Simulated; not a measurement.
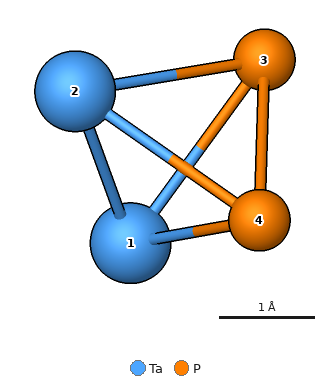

**Figure 1.** The structure (ball-and-stick view, seen at a tilt; atoms are numbered from 1 in the order of the input). Sticks mark near contacts. Bond lengths as drawn: P–P 2.41 Å, P–Ta 2.40 Å and Ta–Ta 2.31 Å.

## Run report: Ta2P2, single-point calculation

The run: single-point calculation of Ta2P2. Method and program: RKS PBE0-D4/def2-SVP.

The geometry comes from this level: PBE0-D4/def2-SVP.

### Input file
```yaml
crystal:
  periodic: [false, false, false]
  atoms:
    - {symbol: Ta, position_ang: [-0.683303, -0.038461, -1.269156]}
    - {symbol: Ta, position_ang: [0.121871, 1.393326, 0.350599]}
    - {symbol: P, position_ang: [1.339220, -0.626707, -0.112871]}
    - {symbol: P, position_ang: [-0.777778, -0.728158, 1.031429]}
basis:
  gaussian: {orbitals: def2-SVP, initial_orbitals: start.molden}
hamiltonian: {xc: pbe0, dispersion: d4}
output: {orbitals: {seedname: orbitals}}
```

Hardware: 4 threads of Arm Neoverse V1, 23 GiB of memory available, shared host.

Run as:
```bash
dft run in.yaml --threads 4 --pin off --events-out ev --progress --plain --max-ram 3916MiB
```

### The program's output
```
Functional definition: PBE0
  name "PBE0"
  cite "Adamo & Barone, J. Chem. Phys. 110, 6158 (1999) doi:10.1063/1.478522"
  cite "Perdew, Burke & Ernzerhof, Phys. Rev. Lett. 77, 3865 (1996) doi:10.1103/PhysRevLett.77.3865"
  parent pbe
  parameter a = 0.25
  parameter kappa = 0.804
  parameter beta = 0.06672455060314922
  exchange = (1 - a)*pbe_x(kappa = kappa, mu = beta*pi^2/3) + a*exact_x
  correlation = pbe_c(beta = beta)
1084 factors; their error is unknown
mean field evaluation 1: about -21605.2829 eV, gradient 1.3e3 eV
mean field evaluation 2: about -21626.6598 eV, gradient 4.4e1 eV
mean field evaluation 4: about -21657.8630 eV, gradient 2.1e1 eV
mean field evaluation 8: about -21664.8398 eV, gradient 3.2e-1 eV
mean field evaluation 16: about -21663.9493 eV, gradient 1.3e1 eV
mean field evaluation 32: about -21664.8399 eV, gradient 6.2e-5 eV
mean field -21664.83992878 eV, -796.1681824266 hartree, gradient 1.0e-5 eV, S^2 0.000000; 1 other end points of the search recorded, 0 dependent functions left out
reference -21664.83995648 eV, -796.1681834446 hartree; 28, 28 occupied and 72, 72 virtual orbitals, 1084 factors
Total energy: -21665.03108801 eV, -796.1752073989 hartree
```

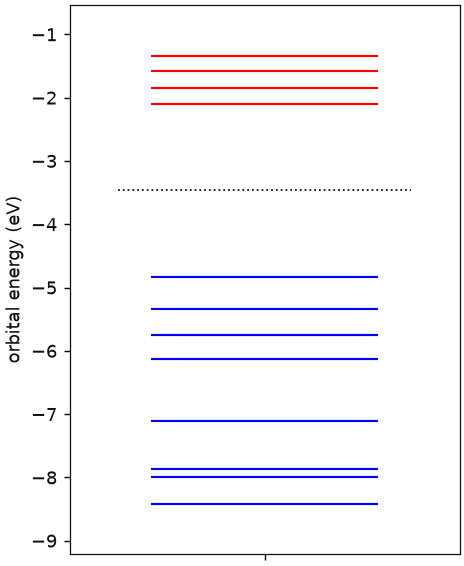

**Figure 2.** Orbital energies near the frontier; the dotted line parts filled from empty levels, and levels within 0.02 eV of each other stand side by side. Highest filled −4.83 eV, lowest empty −2.09 eV, 2.74 eV apart.

### Results in brief

- outcome: converged
- total energy: −21665.0311 eV
- mean-field energy: −21664.8400 eV
- dispersion energy: −0.1911 eV
- SCF solution under orbital rotations: stable
- HOMO: −4.83 eV
- LUMO: −2.09 eV
- wall time: 2.5 s (CPU time 9.2 s)
- peak memory: 0.23 GiB
